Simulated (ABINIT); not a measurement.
# SiC (Moissanite 3C): the gap against temperature

Aim: how phonons shift the band gap of SiC (Moissanite 3C), at zero temperature and above.

Method: DFT PBE, scalar-relativistic, plane waves, PseudoDojo stringent norm-conserving pseudopotentials, in ABINIT 10.8.3.

Experimental background.

“On melting of silicon carbide under pressure” (2012, arxiv:1210.3244) quotes from earlier work for SiC, 3C polytype (zincblende) (single crystals from silicon oxide and carbon black reaction at 2800 K, annealed in air): lattice constant a (a of cubic 3C-SiC starting crystals) 4.357 Å [Starting-material characterisation; no method, uncertainty or temperature given].

For SiC, 3C (beta, cubic zinc blende) (literature average; scatter up to 0.2), “Infrared properties of SiC particles” (1999, arxiv:astro-ph/9903031) quotes earlier work: ε∞ (high-frequency dielectric constant) 6.49 [average of published experimental values; polytype label garbled in the row, 3C inferred …].

For SiC, 3C (zinc blende) (high-purity CVD 3C-SiC wafer, 292 K), “Optical properties of silicon carbide for astrophysical applications I. New laboratory infrared reflectance spectra and optical constants” (2008, arxiv:0803.1210) gives, by FTIR reflectance, classical dispersion analysis: infrared mode (TO at Gamma) about 797.5 cm⁻¹ [TO position from reflectance band and dispersion fit; imperfect surface polish].

Report form: the programs' logs are mostly left out.

**1. Starting point**

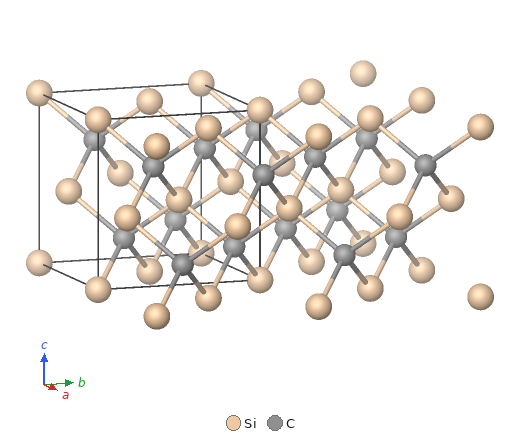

The cell as given, slightly off an axis (silicon light orange, carbon grey). 2×2×1 cells are drawn. This picture shows the conventional cell, with its axes. Bonds to atoms that aren't drawn are left out. Some periodic images of atoms are drawn too.

**2. A probe with smearing**

A first run with smearing and empty bands tells whether the crystal has a gap, which decides between fixed occupations and smearing later on.

Contents of probe.abi:

```
# ground state
tolvrs 1.0d-08
prtden 1
prtwf 1
prtpot 1

# basis, mesh and filling
ecut 37.0
ngkpt 8 8 8
nshiftk 1
shiftk 0.0 0.0 0.0
istwfk *1
occopt 7
tsmear 0.005
nband 9
nstep 100
diemac 9.0
prtebands 0
prtgsr 0
useylm 1

# cell and atoms
acell 5.82332589 5.82332589 5.82332589
rprim 
    0.0 0.7071067812 0.7071067812
    0.7071067812 0.0 0.7071067812
    0.7071067812 0.7071067812 0.0
ntypat 2
znucl 14 6
natom 2
typat 1 2
xred 
    0.0 0.0 0.0
    0.25 0.25 0.25
pp_dirpath "./pseudo"
pseudos "Si.upf, C.upf"
```

Run with:

```console
> OMP_NUM_THREADS=1 mpirun -n 4 abinit probe.abi > probe.log
```

Wall time 4 s (4 MPI ranks of Arm Neoverse V1, shared host).

This step gave:

| Property | Result |
| --- | --- |
| volume per atom | 10.35 Å³ |
| pressure | 2.991 GPa |
| gap on the k-mesh | 1.361 eV |

A gap of 1.4 eV opens on this mesh, so the crystal is taken as an insulator; the printed pressure holds the stress of the finite basis too.

**3. Relaxing the cell and atoms**

The harmonic expansion needs vanishing forces, and a free crystal bears no stress, so cell and atoms are brought to rest. Stress is more sensitive to the basis than forces are: the last 3 Ha under the cutoff are smoothed with ecutsm, and the cutoff is raised above that of the later runs.

Contents of relax.abi:

```
# relaxation
ionmov 2
optcell 2
dilatmx 1.08
ntime 40
tolmxf 1.0d-05
tolvrs 1.0d-14
prtwf 0
prtden 0
chksymtnons 0

# basis, mesh and filling
ecut 46.0
ecutsm 3.0
ngkpt 8 8 8
nshiftk 1
shiftk 0.0 0.0 0.0
istwfk *1
occopt 1
nband 4
nstep 100
diemac 9.0
prtebands 0
prtgsr 0
useylm 1

# cell and atoms
acell 5.82332589 5.82332589 5.82332589
rprim 
    0.0 0.7071067812 0.7071067812
    0.7071067812 0.0 0.7071067812
    0.7071067812 0.7071067812 0.0
ntypat 2
znucl 14 6
natom 2
typat 1 2
xred 
    0.0 0.0 0.0
    0.25 0.25 0.25
pp_dirpath "./pseudo"
pseudos "Si.upf, C.upf"
```

Run with:

```console
> OMP_NUM_THREADS=1 mpirun -n 4 abinit relax.abi > relax.log
```

Run time: 13 s. Hardware: 4 MPI ranks.

The steps of the relaxation:

```tsv
step	energy less that of the first step (eV)	largest force (eV/Å)	volume (Å³)
1	0.0000	0.0000	20.69
2	-0.0029	0.0000	20.90
3	-0.0032	0.0000	21.01
4	-0.0032	0.0000	21.01
```

```tsv
conventional cell, symmetrised	before	after	change
a (Å)	4.358	4.380	+0.5 %
b (Å)	4.358	4.380	+0.5 %
c (Å)	4.358	4.380	+0.5 %
volume (Å³/atom)	10.35	10.50	+1.5 %
```

Final coordinates:

```xyz
2
Lattice="0.0000 2.1900 2.1900 2.1900 0.0000 2.1900 2.1900 2.1900 0.0000" Properties=species:S:1:pos:R:3 pbc="T T T"
Si    0.0000    0.0000    0.0000
C     1.0950    1.0950    1.0950
```

Read from the output:

| Quantity | Value |
| --- | --- |
| volume per atom | 10.50 Å³ |
| pressure | 1.02e-4 GPa |

The volume changes by +1.5 % in this run and stands +1.5 % from the first cell.

**4. Ground state**

The response is built on these wavefunctions, so the potential is converged far more tightly than an energy would need.

gs.abi, as its differences from probe.abi of step 2:

```diff
@@ -1,3 +1,3 @@
 # ground state
-tolvrs 1.0d-08
+tolvrs 1.0d-16
 prtden 1
@@ -12,5 +12,4 @@
 istwfk *1
-occopt 7
-tsmear 0.005
-nband 9
+occopt 1
+nband 4
 nstep 100
@@ -22,3 +21,3 @@
 # cell and atoms
-acell 5.82332589 5.82332589 5.82332589
+acell 5.852809347 5.852809347 5.852809347
 rprim
```

Run with:

```console
> OMP_NUM_THREADS=1 mpirun -n 4 abinit gs.abi > gs.log
```

Elapsed: 4.3 s, on 4 MPI ranks; 17 s of CPU time.

This step gave:

```
pressure : -0.3081 GPa
```

The cell stands at -0.31 GPa: the relaxation ran with a smoothed and higher cutoff, and the difference is a stress of the finite basis.

**5. Empty bands**

Empty bands on the ground state's density check that the gap assumed so far is there in this cell.

Contents of gap.abi:

```
# empty bands on the ground state's density
iscf -2
getden_filepath "gso_DEN"
tolwfr 1.0d-12
nbdbuf 2
prtwf 0

# basis, mesh and filling
ecut 37.0
ngkpt 8 8 8
nshiftk 1
shiftk 0.0 0.0 0.0
istwfk *1
occopt 1
nband 8
nstep 100
diemac 9.0
prtebands 0
prtgsr 0
useylm 1

# cell and atoms
acell 5.852809347 5.852809347 5.852809347
rprim 
    0.0 0.7071067812 0.7071067812
    0.7071067812 0.0 0.7071067812
    0.7071067812 0.7071067812 0.0
ntypat 2
znucl 14 6
natom 2
typat 1 2
xred 
    0.0 0.0 0.0
    0.25 0.25 0.25
pp_dirpath "./pseudo"
pseudos "Si.upf, C.upf"
```

Run with:

```console
> OMP_NUM_THREADS=1 mpirun -n 4 abinit gap.abi > gap.log
```

It took 3.7 s on 4 MPI ranks.

This step gave:

| Property | Result |
| --- | --- |
| gap on the k-mesh | 1.375 eV |

In this cell the gap on the mesh is 1.4 eV, indirect (smallest direct 4.5 eV), so fixed occupations hold.

**6. Linear response at Γ**

The derivative of the wavefunctions by k comes first, since the response to a field is built on it; then the field and the displacements that symmetry doesn't supply are solved at q = 0.

It reads the wavefunctions written in step 4.

Contents of dfpt_gamma.abi:

```
ndtset 2

# common to the responses
getwfk_filepath "gso_WFK"
kptopt 2
nqpt 1
qpt 0.0 0.0 0.0
asr 0
chneut 0

# d/dk
rfelfd1 2
rfdir1 1 1 1
iscf1 -3
tolwfr1 1.0d-20

# displacements, field
rfphon2 1
rfatpol2 1 2
rfdir2 1 1 1
rfelfd2 3
getddk2 1
tolvrs2 1.0d-10
prtwf2 0
prtpot2 1

# basis, mesh and filling
ecut 37.0
ngkpt 8 8 8
nshiftk 1
shiftk 0.0 0.0 0.0
istwfk *1
occopt 1
nband 4
nstep 100
diemac 9.0
prtebands 0
prtgsr 0
useylm 1

# cell and atoms
acell 5.852809347 5.852809347 5.852809347
rprim 
    0.0 0.7071067812 0.7071067812
    0.7071067812 0.0 0.7071067812
    0.7071067812 0.7071067812 0.0
ntypat 2
znucl 14 6
natom 2
typat 1 2
xred 
    0.0 0.0 0.0
    0.25 0.25 0.25
pp_dirpath "./pseudo"
pseudos "Si.upf, C.upf"
```

Run with:

```console
> OMP_NUM_THREADS=1 mpirun -n 4 abinit dfpt_gamma.abi > dfpt_gamma.log
```

Run time: 78 s. Hardware: 4 MPI ranks; 5.2 min of CPU time.

Read from the output:

```yaml
miss_of_the_charge_sum_rule: 0.03549 e
largest_acoustic_frequency_at_the_zone_centre_before_the_sum_rule: 0.31 cm⁻¹
highest_optical_zone_centre_mode_no_lo_to_term: 777 cm⁻¹
lowest_optical_zone_centre_mode: 777 cm⁻¹
mean_high_frequency_dielectric_constant: 7.104
largest_born_charge_in_size_third_of_the_trace: 2.715 e
```

Born charge (rows field, columns displacement), before the sum rule (e), principal values of the symmetric part by kind of site:

```tsv
atom	atoms with these values	low	middle	high	mean
Si1	1	2.68	2.68	2.68	2.68
C2	1	-2.71	-2.71	-2.71	-2.71
```

In full for C2:

```
-2.71  0.00  0.00
 0.00 -2.71  0.00
 0.00  0.00 -2.71
```

High-frequency dielectric tensor:

```
7.10 0.00 0.00
0.00 7.10 0.00
0.00 0.00 7.10
```

The acoustic modes at Γ come out as far as 0.3 cm⁻¹ from zero, where they should vanish, a small numerical error; the Born charges miss their sum rule by 0.035 e, which is fair.

**7. Phonons on a q mesh**

Linear response treats each wavevector of the 4×4×4 mesh in the unit cell; the first-order potentials are kept for the electron-phonon matrix elements.

Contents of dfpt_q.abi:

```
ndtset 7

# wavevectors
qpt1 0.25 0.0 0.0
qpt2 0.5 0.0 0.0
qpt3 0.25 0.25 0.0
qpt4 0.5 0.25 0.0
qpt5 -0.25 0.25 0.0
qpt6 0.5 0.5 0.0
qpt7 -0.25 0.5 0.25

# displacements
getwfk_filepath "gso_WFK"
getwfq_filepath "gso_WFK"
kptopt 3
nqpt 1
rfphon 1
rfatpol 1 2
rfdir 1 1 1
tolvrs 1.0d-10
prtwf 0
prtpot 1

# basis, mesh and filling
ecut 37.0
ngkpt 8 8 8
nshiftk 1
shiftk 0.0 0.0 0.0
istwfk *1
occopt 1
nband 4
nstep 100
diemac 9.0
prtebands 0
prtgsr 0
useylm 1

# cell and atoms
acell 5.852809347 5.852809347 5.852809347
rprim 
    0.0 0.7071067812 0.7071067812
    0.7071067812 0.0 0.7071067812
    0.7071067812 0.7071067812 0.0
ntypat 2
znucl 14 6
natom 2
typat 1 2
xred 
    0.0 0.0 0.0
    0.25 0.25 0.25
pp_dirpath "./pseudo"
pseudos "Si.upf, C.upf"
```

Run with:

```console
> OMP_NUM_THREADS=1 mpirun -n 4 abinit dfpt_q.abi > dfpt_q.log
```

Run time: 15 min. Hardware: 4 MPI ranks; 58 min of CPU time.

Numbers from this step:

```
lowest mode on the q mesh (acoustic ones at the zone centre apart) : 195.0 cm⁻¹
```

Frequencies (cm⁻¹) before the sum rule at the irreducible wavevectors but Γ, which is solved apart; negative means imaginary. Frequencies by wavevector:

```tsv
q (fractions)	star	mode 1	mode 2	mode 3	mode 4	mode 5	mode 6
0.25 0 0	8	195	195	396.4	762.3	762.3	898.3
0.5 0 0	4	258.9	258.9	600.6	749.7	749.7	815.1
0.25 0.25 0	6	271.6	271.6	393.7	760	760	901.4
0.5 0.25 0	24	324.4	397.5	531.6	745.2	751.5	838.2
-0.25 0.25 0	12	286.2	390.6	477.3	742.2	762.7	856
0.5 0.5 0	3	361.1	361.1	622.1	743.7	743.7	804.1
-0.25 0.5 0.25	6	394.4	454.8	526	718.8	754.5	835
```

**8. Interpolated phonon bands**

anaddb transforms the dynamical matrices to force constants, with the dipole-dipole part treated apart, and back along the path; points of the mesh come back as solved, but for the sum rule and, in polar crystals, the LO-TO term at Γ; the rest is interpolation.

Contents of anaddb.abi:

```
ddb_filepath "all_DDB"
output_file "anaddb.abo"
outdata_prefix "anaddb"
ifcflag 1
ngqpt 4 4 4
nqshft 1
q1shft 0.0 0.0 0.0
asr 1
chneut 1
dipdip 1
dipquad 0
quadquad 0
enunit 0
eivec 0
nph1l 62
qph1l 
    -5.0d-06 -5.0d-06 0.0 1.0
    -0.05 -0.05 0.0 1.0
    -0.1 -0.1 0.0 1.0
    -0.15 -0.15 0.0 1.0
    -0.2 -0.2 0.0 1.0
    -0.25 -0.25 0.0 1.0
    -0.3 -0.3 0.0 1.0
    -0.35 -0.35 0.0 1.0
    -0.4 -0.4 0.0 1.0
    -0.45 -0.45 0.0 1.0
    -0.5 -0.5 0.0 1.0
    -0.4875 -0.4875 0.025 1.0
    -0.475 -0.475 0.05 1.0
    -0.4625 -0.4625 0.075 1.0
    -0.45 -0.45 0.1 1.0
    -0.4375 -0.4375 0.125 1.0
    -0.425 -0.425 0.15 1.0
    -0.4125 -0.4125 0.175 1.0
    -0.4 -0.4 0.2 1.0
    -0.3875 -0.3875 0.225 1.0
    -0.375 -0.375 0.25 1.0
    -0.375 0.0 0.375 1.0
    -0.3375 0.0 0.3375 1.0
    -0.3 0.0 0.3 1.0
    -0.2625 0.0 0.2625 1.0
    -0.225 0.0 0.225 1.0
    -0.1875 0.0 0.1875 1.0
    -0.15 0.0 0.15 1.0
    -0.1125 0.0 0.1125 1.0
    -0.075 0.0 0.075 1.0
    -0.0375 0.0 0.0375 1.0
    0.0 0.0 5.0d-06 1.0
    0.0 0.0 0.05 1.0
    0.0 0.0 0.1 1.0
    0.0 0.0 0.15 1.0
    0.0 0.0 0.2 1.0
    0.0 0.0 0.25 1.0
    0.0 0.0 0.3 1.0
    0.0 0.0 0.35 1.0
    0.0 0.0 0.4 1.0
    0.0 0.0 0.45 1.0
    0.0 0.0 0.5 1.0
    -0.05 -0.025 0.475 1.0
    -0.1 -0.05 0.45 1.0
    -0.15 -0.075 0.425 1.0
    -0.2 -0.1 0.4 1.0
    -0.25 -0.125 0.375 1.0
    -0.3 -0.15 0.35 1.0
    -0.35 -0.175 0.325 1.0
    -0.4 -0.2 0.3 1.0
    -0.45 -0.225 0.275 1.0
    -0.5 -0.25 0.25 1.0
    -0.5 -0.275 0.225 1.0
    -0.5 -0.3 0.2 1.0
    -0.5 -0.325 0.175 1.0
    -0.5 -0.35 0.15 1.0
    -0.5 -0.375 0.125 1.0
    -0.5 -0.4 0.1 1.0
    -0.5 -0.425 0.075 1.0
    -0.5 -0.45 0.05 1.0
    -0.5 -0.475 0.025 1.0
    -0.5 -0.5 0.0 1.0
```

Contents of mrgddb.in:

```
all_DDB
merged
8
dfpt_gammao_DS2_DDB
dfpt_qo_DS1_DDB
dfpt_qo_DS2_DDB
dfpt_qo_DS3_DDB
dfpt_qo_DS4_DDB
dfpt_qo_DS5_DDB
dfpt_qo_DS6_DDB
dfpt_qo_DS7_DDB
```

Run with:

```console
> mrgddb < mrgddb.in > mrgddb.log
> OMP_NUM_THREADS=1 anaddb anaddb.abi > anaddb.log
```

Run time: 0.78 s. Hardware: 1 thread.

Read from the output:

```yaml
lowest_frequency_on_the_path: 0 cm⁻¹
```

Anaddb, dipole-dipole term. Phonon branches along the path, in cm⁻¹:

```tsv
point	branch 1	branch 2	branch 3	branch 4	branch 5	branch 6
Γ	0	0	0	777	777	943
X	361	361	622	744	744	804
U	349	436	556	734	739	836
jump to K	349	436	556	734	739	836
Γ	0	0	0	777	777	943
L	259	259	601	750	750	815
W	394	455	526	719	754	835
X	361	361	622	744	744	804
```

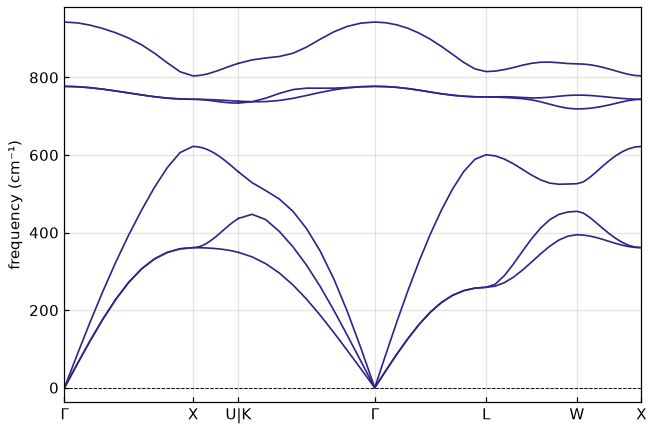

Phonon branches along the path.

All branches are real along the path.

**9. Sums over the zone**

Sums over the zone need many more wavevectors than were solved, so the interpolation is sampled on a dense mesh.

Contents of anaddb.abi:

```
ddb_filepath "all_DDB"
output_file "anaddb.abo"
outdata_prefix "anaddb"
ifcflag 1
ngqpt 4 4 4
nqshft 1
q1shft 0.0 0.0 0.0
asr 1
chneut 1
dipdip 1
dipquad 0
quadquad 0
prtdos 2
ng2qpt 18 18 18
dosdeltae 4.5563e-06
ntemper 11
temperinc 100.0
tempermin 0.0
```

Run with:

```console
> OMP_NUM_THREADS=1 anaddb anaddb.abi > anaddb.log
```

It took 6.6 s on 1 thread.

Numbers from this step:

- share of modes beyond 3i cm⁻¹ on the dense interpolated mesh: 0
- zero-point energy per atom: 108.4 meV
- heat capacity at 300 K: 13.76 J/(mol atoms K)
- vibrational entropy at 300 K: 8.692 J/(mol atoms K)

The phonon density of states has structure finer than the step of the table below, so its rows give means over 50 cm⁻¹, whole bins alone (the curve runs from 0 to 984 cm⁻¹). Peaks (cm⁻¹: height): 360.0: 0.0154, 750.0: 0.104, 840.0: 0.0383.

Tetrahedra. Phonon density of states against wavenumber; means over each step:

```tsv
wavenumber (cm⁻¹)	phonon density of states (1/cm⁻¹/cell)
50	8.5e-5
100	4.3e-4
150	0.00109
200	0.00236
250	0.00587
300	0.00987
350	0.0128
400	0.00804
450	0.00471
500	0.00516
550	0.00824
600	0.00134
650	0
700	4.0e-4
750	0.0392
800	0.00163
850	0.0150
900	0.00348
950	4.3e-4
```

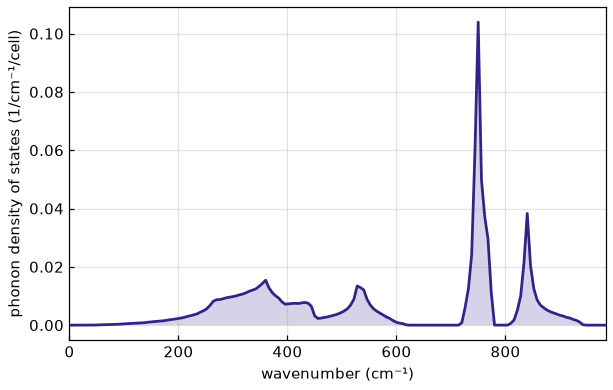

Phonon density of states, plotted against wavenumber.

Harmonic thermodynamic functions per atom, summed over the density of states scaled to three modes an atom; melting is ignored. Thermodynamic functions:

```tsv
T (K)	F_vib (meV/atom)	S (J/mol-atom/K)	C_V (J/mol-atom/K)
0	108.4	0	0
50	108.4	0.069	0.255
100	108.2	0.757	2.273
200	105.8	4.203	8.453
300	99.13	8.692	13.76
400	87.78	13.17	17.29
500	71.96	17.29	19.52
600	52.09	20.98	20.94
700	28.6	24.29	21.89
800	1.86	27.25	22.55
900	-27.8	29.94	23.02
1000	-60.11	32.38	23.36
```

At 300 K the heat capacity has reached 55 % of the Dulong-Petit value.

**10. Modes with the sum rule**

anaddb reads the merged derivatives, imposes the acoustic sum rule and charge neutrality, and adds the LO-TO term along chosen directions.

Contents of anaddb.abi:

```
ddb_filepath "gamma_DDB"
output_file "anaddb.abo"
outdata_prefix "anaddb"
asr 1
chneut 1
enunit 2
eivec 1
nph1l 1
qph1l 0.0 0.0 0.0 1.0
dieflag 1
nph2l 3
qph2l 
    1.0 0.0 0.0 0.0
    0.0 0.0 1.0 0.0
    1.0 1.0 1.0 0.0
```

Contents of mrgddb.in:

```
gamma_DDB
merged
2
dfpt_gammao_DS2_DDB
gso_DDB
```

Run with:

```console
> mrgddb < mrgddb.in > mrgddb.log
> OMP_NUM_THREADS=1 anaddb anaddb.abi > anaddb.log
```

The job ended after 0.51 s (1 thread).

Read from the output:

```yaml
mean_static_dielectric_constant: 10.46
highest_mode_moved_by_the_lo_to_term: 942.8 cm⁻¹
```

No LO-TO term; unit eigenvectors of the mass-weighted matrix, from anaddb's displacements. Modes at Γ, with each element's share of the kinetic energy:

```tsv
mode	frequency (cm⁻¹)	symmetry	Si %	C %
1	0.0	acoustic	70	30
2	0.0	acoustic	70	30
3	0.0	acoustic	70	30
4	777.0	T2	30	70
5	777.0	T2	30	70
6	777.0	T2	30	70
```

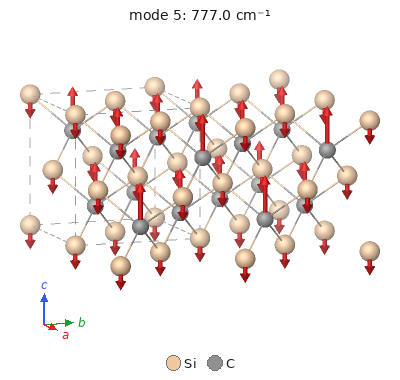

Displacement patterns of mode 5 at Γ; arrows are exaggerated. Bonds to atoms that aren't drawn are left out. 2×2×1 conventional cells are drawn. Some periodic images of atoms are drawn too.

Trace of the oscillator strength, degenerate modes summed. Lines of the infrared spectrum (strongest = 100):

```tsv
position (cm⁻¹)	lines merged	IR intensity, relative
777	3	100
```

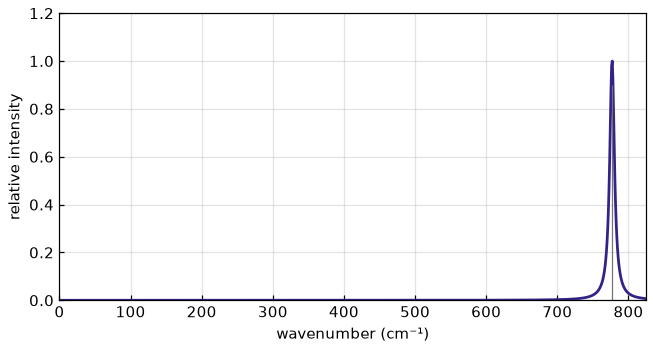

The infrared spectrum, broadened with Lorentzians of width 8 cm⁻¹; bars mark the lines.

Static dielectric tensor (ions relaxed, fixed cell):

```
10.46  0.00  0.00
 0.00 10.46  0.00
 0.00  0.00 10.46
```

**11. Levels on a dense mesh**

The self-energy needs states at k+q for every q of the fine mesh, and a few empty bands; the higher ones come from a Sternheimer equation.

Contents of nscf.abi:

```
# bands on a dense mesh
iscf -2
getden_filepath "gso_DEN"
tolwfr 1.0d-16
nbdbuf 2
prtwf 1

# basis, mesh and filling
ecut 37.0
ngkpt 12 12 12
nshiftk 1
shiftk 0.0 0.0 0.0
istwfk *1
occopt 1
nband 12
nstep 100
diemac 9.0
prtebands 0
prtgsr 0
useylm 1

# cell and atoms
acell 5.852809347 5.852809347 5.852809347
rprim 
    0.0 0.7071067812 0.7071067812
    0.7071067812 0.0 0.7071067812
    0.7071067812 0.7071067812 0.0
ntypat 2
znucl 14 6
natom 2
typat 1 2
xred 
    0.0 0.0 0.0
    0.25 0.25 0.25
pp_dirpath "./pseudo"
pseudos "Si.upf, C.upf"
```

Run with:

```console
> OMP_NUM_THREADS=1 mpirun -n 4 abinit nscf.abi > nscf.log
```

It took 11 s on 4 MPI ranks.

**12. Band edges against temperature**

Fan and Debye-Waller terms are first summed on the solved q mesh alone.

Contents of zpr.abi:

```
# electron-phonon self-energy
optdriver 7
eph_task 4
getwfk_filepath "nscfo_WFK"
getddb_filepath "all_DDB"
getdvdb_filepath "all_DVDB"
getpot_filepath "gso_POT"
eph_stern 1
ddb_ngqpt 4 4 4
eph_ngqpt_fine 4 4 4
eph_intmeth 1
zcut 0.1 eV
tmesh 0.0 100.0 7
gw_qprange 0
symsigma 1
eph_np_pqbks 1 4 1 1 1
dipquad 0
quadquad 0
prtphdos 0
ph_nqpath 0

# basis, mesh and filling
ecut 37.0
ngkpt 12 12 12
nshiftk 1
shiftk 0.0 0.0 0.0
istwfk *1
occopt 1
nband 10
nstep 100
diemac 9.0
prtebands 0
prtgsr 0
useylm 1

# cell and atoms
acell 5.852809347 5.852809347 5.852809347
rprim 
    0.0 0.7071067812 0.7071067812
    0.7071067812 0.0 0.7071067812
    0.7071067812 0.7071067812 0.0
ntypat 2
znucl 14 6
natom 2
typat 1 2
xred 
    0.0 0.0 0.0
    0.25 0.25 0.25
pp_dirpath "./pseudo"
pseudos "Si.upf, C.upf"
```

Run with:

```console
> OMP_NUM_THREADS=1 mpirun -n 4 abinit zpr.abi > zpr.log
```

The job ended after 4.3 s (4 MPI ranks).

Read from the output:

* Kohn-Sham gap on the mesh: 1.374 eV
* zero-point shift of the gap: -116 meV
* shift of the gap at 300 K: -133 meV

At zero temperature. Terms at the band edges:

```tsv
edge	k (fractions)	Kohn-Sham level (eV)	Fan (meV)	Debye-Waller (meV)	sum (meV)	Z
valence top	0 0 0	6.686	-1351	1425	74	0.936
conduction bottom	0.5 0.5 0	8.06	-111	70	-42	1.025
```

Electron-phonon part alone, no thermal expansion. The change of the gap by temperature:

```tsv
temperature (K)	on the mass shell (meV)	linearised quasiparticle (meV)
0	-116	-112
100	-117	-113
200	-121	-117
300	-133	-127
400	-148	-141
500	-166	-157
600	-185	-174
```

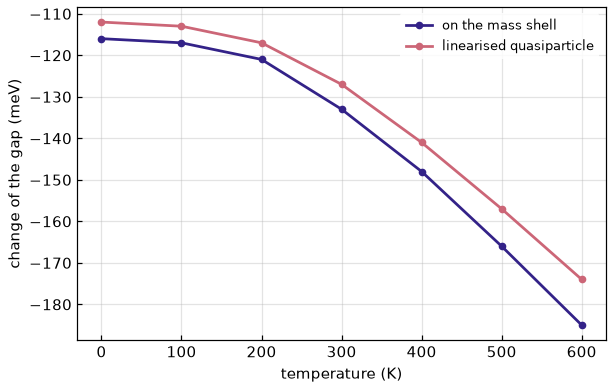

Change of the gap against temperature.

At 0 K, on the mass shell, the valence top moves by +74 meV and the conduction bottom by -42 meV; Fan and Debye-Waller terms largely cancel.

(Part 1 of 2 ends here.)

[Host names and launcher messages were left out of these logs when they were recorded.]

[Logs are printed without paths, hosts, clocks, repeated set-up lines and the standing remarks that a program may print on its own settings, such as how far it seeks lower states.]

[Hosts, paths, dates, database ids (printed as entryN), source tags and the programs' standing remarks are cut or masked in the printed files.]
